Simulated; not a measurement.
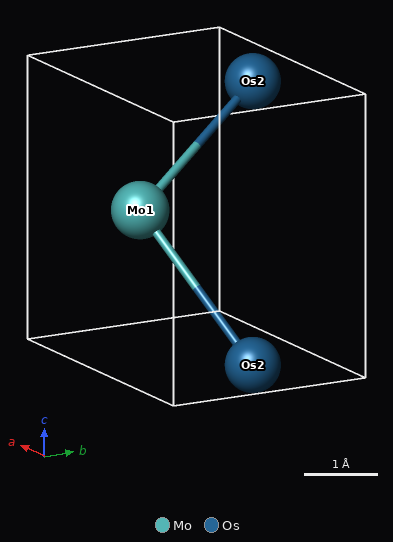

The input geometry (ball-and-stick view of the cell of the calculation, seen at an oblique angle; atoms are numbered from 1 in the order of the input). An atom can appear more than once, as a periodic image.

## MoOs: single-point calculation (part 1 of 2)

- system: MoOs (2 atoms in the cell)
- method: DFT, r2SCAN, dispersion d3bj, plane waves, PAW, spin-orbit coupling

The structure derives from a Materials Project entry. Figures and captions count atoms from 1; the log counts them from 0 in places.

What the program printed:
```
Warning: crystal.symmetry: narrowed to the stabiliser of the k-point mesh — unitary ops 12 → 4, anti-unitary 12 → 4; excluded 16 operations that carry a point of the 10×10×6 mesh (shift [0.5, 0.5, 0.5]) off the mesh (the run samples exactly the mesh kpoints.mp_grid names, as under crystal.symmetry.detect: false, and its converged state has the mesh's symmetry, not the crystal's; ε∞, the Born charges and the force constants of a linear response (`dielectric:` by the response, `phonons.method: dfpt`) are averaged over those of the crystal's operations that the state keeps within a tolerance, where `mesh_tensors`, `unaveraged_element` or `gamma_mean_max_change_ev_ang2` stands beside them; a row that `dielectric.field_direction` solves alone is averaged likewise, with nothing beside; a Γ-centred mesh of equal divisions is mapped onto itself by every operation and keeps the whole group, as does a half-shifted one under kpoints.further_shifts: images)
Warning: the engine holds no damping parameters fitted to this dispersion correction and functional, so the run takes those fitted to r2scan beside the three-body term, which d3bj leaves out (hamiltonian.dispersion, under Limitations)
Engine: dft, aarch64-unknown-linux-gnu
Pseudopotentials: kind: paw_fr
Pseudopotential: Mo, paw_fr, valence charge 14, recommended cutoff 500 eV (meta_gga), Mo.paw#standard-fr
Pseudopotential: Os, paw_fr, valence charge 16, recommended cutoff 500 eV (meta_gga), Os.paw#standard-fr
Functional definition: r2SCAN
  parameter k0 = 0.174
  parameter k1 = 0.065
  parameter a1 = 4.9479
  exchange = r2scan_x(k0 = k0, k1 = k1, a1 = a1)
  correlation = r2scan_c
non-collinear run that drives no moment, with spin-orbit: no starting moment large enough to seed its density (crystal.atoms[].spin), no starting occupations that ask for one, no magnetisation constraint and no magnetic field, so the semilocal B_xc is pinned to zero
Crystal: 2 atoms, lattice volume = 30.204 Å³
Basis set: ecut = 500 eV, 785 PW (Γ), exchange–correlation on 96×96×144 points (64 copies of the dense FFT grid, shifted against one another)
Bands: 38, of which v1, the nominal top of the filled ones, is band 30 counted from 1 (29 counted from 0)
Symmetry: 4 space group operations + 4 with time reversal
k-points: 90 of 600 (time reversal used)
Projection manifold: j_resolved (fully-relativistic pseudo-atomic orbitals)
Non-local potential: Mo, projectors of the file, l = 0: 3, l = 1: 4, l = 2: 4, l = 3: 2
Non-local potential: Os, projectors of the file, l = 0: 3, l = 1: 4, l = 2: 4, l = 3: 2
PAW form: soft (Blöchl's): semilocal exchange-correlation on the pseudo side does not see the compensation charge
PAW frozen core: Mo, regenerated for the run's functional (the file was generated under x = pbe(κ = 0.804, μ = 0.2195149727645171), c = pbe(β = 0.06672455060314922))
PAW frozen core: Os, regenerated for the run's functional (the file was generated under x = pbe(κ = 0.804, μ = 0.2195149727645171), c = pbe(β = 0.06672455060314922))
PAW one-centre angular grid: Mo, 590 points (default); XC on 224 Gauss nodes
PAW one-centre angular grid: Os, 590 points (default); XC on 160 Gauss nodes
Initial density: superposition of atomic densities (chi_scale 0.1, normalization cell, long waves kept (reshape's long-wave potential 0.00 eV rms))
Initial wavefunctions: pseudopotential atomic-orbital guess
Functional: x = r2scan, c = r2scan; τ floored in thin density (d = 2e-4 eV/Å³)
SCF iter   1: F=—  HF=-16336.222722 eV  |F-HF|=—  |Δ(HF+E_count)|=         —  Δρ=1.04e-1  dr2=6.03e0  dr2_τ=7.02e-2  dr2_m=0.00e0 (ungated)  ethr=3.10e-3  |M|=0.00e0 ∫|m|=0.00e0 μB  |m|>n=0.0e0 m-floor=0.0e0 τ_xc=0.0e0  β_m=0.30  ⟨swp⟩=6.2  Hψ=15294  notcnv=0  defer=3
preconditioner: auto → none  [metal: Δε(μ)=0.026 eV  Ē_g=6.289 eV  σ=0.050 eV  W_gap=0.28  n_scr=8 (ndim 8)  ℏωp=25.3 eV  f_vac=0.000  D(μ)=1.09/eV (n_scr^D=2)  sad-step TF]
SCF iter   2: F=—  HF=-16335.495160 eV  |F-HF|=—  |Δ(HF+E_count)|=   7.28e-1  Δρ=6.13e-2  dr2=1.44e0  dr2_τ=2.68e-2  dr2_m=0.00e0 (ungated)  ethr=3.10e-3  |M|=0.00e0 ∫|m|=0.00e0 μB  |m|>n=0.0e0 m-floor=0.0e0 τ_xc=0.0e0  β_m=0.45  ⟨swp⟩=2.5  Hψ=5810  notcnv=0  defer=225
SCF iter   3: F=—  HF=-16335.411014 eV  |F-HF|=—  |Δ(HF+E_count)|=   8.41e-2  Δρ=4.24e-2  dr2=1.55e0  dr2_τ=3.98e-2  dr2_m=0.00e0 (ungated)  ethr=3.10e-3  |M|=0.00e0 ∫|m|=0.00e0 μB  |m|>n=0.0e0 m-floor=0.0e0 τ_xc=0.0e0  β_m=0.37  ⟨swp⟩=2.0  Hψ=5469  notcnv=0  defer=225
SCF iter   4: F=—  HF=-16335.273839 eV  |F-HF|=—  |Δ(HF+E_count)|=   1.37e-1  Δρ=1.46e-2  dr2=8.91e-2  dr2_τ=2.04e-3  dr2_m=0.00e0 (ungated)  ethr=3.10e-3  |M|=0.00e0 ∫|m|=0.00e0 μB  |m|>n=0.0e0 m-floor=0.0e0 τ_xc=0.0e0  β_m=0.51  ⟨swp⟩=2.3  Hψ=4688  notcnv=0  defer=219
SCF iter   5: F=—  HF=-16335.280747 eV  |F-HF|=—  |Δ(HF+E_count)|=   6.91e-3  Δρ=8.11e-3  dr2=5.16e-2  dr2_τ=9.33e-4  dr2_m=0.00e0 (ungated)  ethr=2.97e-4  |M|=0.00e0 ∫|m|=0.00e0 μB  |m|>n=0.0e0 m-floor=0.0e0 τ_xc=0.0e0  β_m=0.47  ⟨swp⟩=2.4  Hψ=4976  notcnv=0  defer=218
SCF iter   6: F=—  HF=-16335.277263 eV  |F-HF|=—  |Δ(HF+E_count)|=   3.48e-3  Δρ=3.56e-3  dr2=1.00e-2  dr2_τ=8.68e-6  dr2_m=0.00e0 (ungated)  ethr=1.72e-4  |M|=0.00e0 ∫|m|=0.00e0 μB  |m|>n=0.0e0 m-floor=0.0e0 τ_xc=0.0e0  β_m=0.52  ⟨swp⟩=1.1  Hψ=3211  notcnv=0  defer=218
SCF iter   7: F=—  HF=-16335.276585 eV  |F-HF|=—  |Δ(HF+E_count)|=   6.78e-4  Δρ=7.69e-4  dr2=4.65e-4  dr2_τ=4.67e-7  dr2_m=0.00e0 (ungated)  ethr=3.34e-5  |M|=0.00e0 ∫|m|=0.00e0 μB  |m|>n=0.0e0 m-floor=0.0e0 τ_xc=0.0e0  β_m=0.63  ⟨swp⟩=1.4  Hψ=3301  notcnv=0  defer=218
SCF iter   8: F=—  HF=-16335.276570 eV  |F-HF|=—  |Δ(HF+E_count)|=   1.49e-5  Δρ=9.57e-5  dr2=5.42e-6  dr2_τ=1.41e-8  dr2_m=0.00e0 (ungated)  ethr=1.55e-6  |M|=0.00e0 ∫|m|=0.00e0 μB  |m|>n=0.0e0 m-floor=0.0e0 τ_xc=0.0e0  β_m=0.79  ⟨swp⟩=1.6  Hψ=3551  notcnv=0  defer=216
SCF iter   9: F=—  HF=-16335.276568 eV  |F-HF|=—  |Δ(HF+E_count)|=   1.70e-6  Δρ=1.79e-5  dr2=2.09e-7  dr2_τ=1.93e-9  dr2_m=0.00e0 (ungated)  ethr=1.81e-8  |M|=0.00e0 ∫|m|=0.00e0 μB  |m|>n=0.0e0 m-floor=0.0e0 τ_xc=0.0e0  β_m=0.71  ⟨swp⟩=2.0  Hψ=4002  notcnv=0  defer=216
SCF iter  10: F=-16335.276568 eV  HF=-16335.276568 eV  |F-HF|=2.65e-9  |Δ(HF+E_count)|=   3.44e-9  Δρ=3.36e-6  dr2=3.69e-9  dr2_τ=1.04e-10  dr2_m=0.00e0 (ungated)  ethr=3.33e-10  |M|=0.00e0 ∫|m|=0.00e0 μB  |m|>n=0.0e0 m-floor=0.0e0 τ_xc=0.0e0  ⟨swp⟩=12.5  Hψ=21123  notcnv=0
SCF 1 converged in 10 iterations: F = -16335.276568 eV  dr2 = 3.69e-9
  greatest PAW one-centre occupation: 1.000 electrons in one spin orbital (limit 2), on the Os atom at site 1 (counted from 0), in its partial waves of l = 0
```

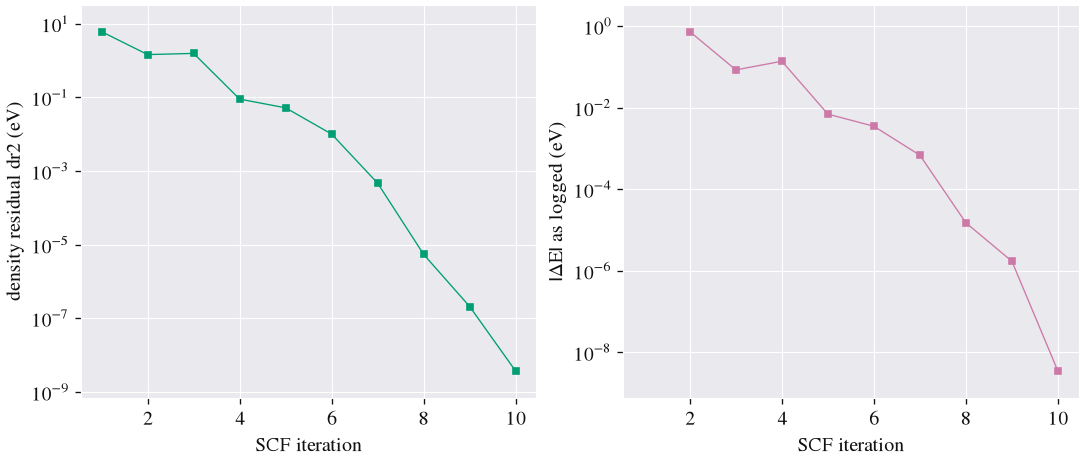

Convergence of the self-consistent field: density residual dr2 and size of the energy change against the SCF iteration. The residual falls almost steadily, with no more than small rises.

```
SCF converged after 10 iterations
Magnetization: |M| = 0.0000 μB,  M = (+0.0000, +0.0000, +0.0000) μB
Absolute magnetization: 0.0000 μB (∫|m|)
  site 0: m = (+0.0000, +0.0000, +0.0000) μB, |m| = 0.0000 μB  (R = 1.14 Å)
  site 1: m = (+0.0000, +0.0000, +0.0000) μB, |m| = 0.0000 μB  (R = 1.14 Å)
Free energy (F): -16335.276568 eV
Harris-Foulkes:  -16335.276568 eV  (|F-HF|=2.65e-9)
Internal energy: -16335.274660 eV  (E = F + TS)
E sigma→0 (E₀):  -16335.275614 eV
Entropy (-TS):   -0.001908 eV (-0.954 meV/atom)
Fermi energy:    22.334359 eV
--- Per-component energies (eV) ---
  E_band       = -174.674540
  E_kinetic    = 1001.945759
  E_local      = -1634.738085  (includes V_loc(G=0)·N_el)
  E_nonlocal   = 132.098034
  E_hartree    = 608.935731
  E_xc         = -431.025192
  E_vxc        = -570.148644  (∫ρ·V_xc dr)
  E_paw        = -12219.071066  (= ΣΔE_a)
  E_vpaw       = -357.161221  (= ΣTr[D̂ρ^β])
  E_aug_tail   = -0.000127  (compensation charges beyond the density's cutoff)
  E_vtau       = 35.458036  (kinetic-family band-sum trace: ∫τ·v_τ [+ j·A + Jᵃ·Aᵃ] dr)
  E_ewald      = -3792.165988
  E_disp       = -0.630089  (pairwise vdW)
  E_core_change = -0.623638  (= ΣΔE_core)
  E_smearing   = -0.001908  (= −TS)
  E_closure    = -0.000000  (closes the sum)
  Σ components = -16335.276568   (vs F -16335.276568, Δ=0.00e0)
--- Forces (eV/Å), atoms counted from 1 ---
  atom   1  Mo    -0.01011216     0.00583826     0.00000000
  atom   2  Os     0.01010699    -0.00583527     0.00000000
  max |Σ_I F_I| component: 5.17e-6 eV/Å
--- Stress (GPa, compression-positive) ---
      -10.254807       0.700365       0.000000
        0.700365      -9.446095       0.000000
        0.000000       0.000000     -11.097720
  P = ⅓ Tr σ = -10.2662 GPa (-102.662 kbar)
--- Band table (eV; the first three rows and the last of 90) ---
  k-point 0: bands = ["-65.3851", "-65.3851", "-40.3652", "-40.3652", "-32.9869", "-32.9868", "-20.9625", "-20.9622", "-20.7092", "-20.7091", "-15.0632", "-15.0624", "-12.7106", "-12.7100", "-12.2807", "-12.2803", "13.4797", "13.4802", "16.6456", "16.6469", "19.6116", "19.6579", "20.4972", "20.5247", "20.8693", "20.8994", "21.3463", "21.3672", "21.8085", "21.8602", "22.0427", "22.1766", "22.3837", "22.4690", "22.6171", "22.7593", "25.5795", "25.6405"]
  k-point 1: bands = ["-65.3851", "-65.3851", "-40.3664", "-40.3664", "-32.9853", "-32.9852", "-20.9486", "-20.9480", "-20.7092", "-20.7090", "-15.0769", "-15.0754", "-12.7310", "-12.7300", "-12.2811", "-12.2807", "13.9819", "13.9824", "16.8304", "16.8328", "19.5476", "19.6213", "20.1633", "20.2047", "20.4880", "20.5364", "20.6586", "20.6782", "21.4185", "21.5793", "21.8538", "21.8710", "23.0497", "23.0764", "23.2354", "23.2837", "25.4774", "25.5550"]
  k-point 2: bands = ["-65.3851", "-65.3851", "-40.3677", "-40.3676", "-32.9837", "-32.9836", "-20.9342", "-20.9339", "-20.7091", "-20.7089", "-15.0901", "-15.0893", "-12.7508", "-12.7502", "-12.2815", "-12.2812", "14.6384", "14.6391", "17.0280", "17.0300", "19.3022", "19.3193", "19.6733", "19.7398", "20.0482", "20.1205", "20.4918", "20.5083", "21.1797", "21.2739", "21.3082", "21.3585", "23.8177", "23.8522", "24.0710", "24.1572", "25.1723", "25.2255"]
  k-point 89: bands = ["-65.3372", "-65.3372", "-40.1850", "-40.1848", "-33.1166", "-33.1159", "-21.3050", "-21.2998", "-20.9047", "-20.9044", "-15.4381", "-15.4279", "-13.1922", "-13.1856", "-12.6491", "-12.6471", "15.9194", "16.0050", "16.7177", "16.7584", "17.9800", "18.0827", "18.7686", "18.7931", "21.5424", "21.6286", "22.1974", "22.4171", "23.4592", "23.5949", "23.8475", "24.2428", "25.0648", "25.0841", "25.9252", "26.1174", "26.7733", "26.7865"]
```

The run behind this (2 atoms in its input) needed 18 s of wall time on 4 threads of Arm Neoverse V2, with a peak memory of 0.72 GiB. Command: `dft run input.yaml --threads 4 --pin off --max-ram 9216MiB --backend cpu --events-out ev --progress --plain --runs-dir out`. The host was shared, so the time is rough. The program was a development build.
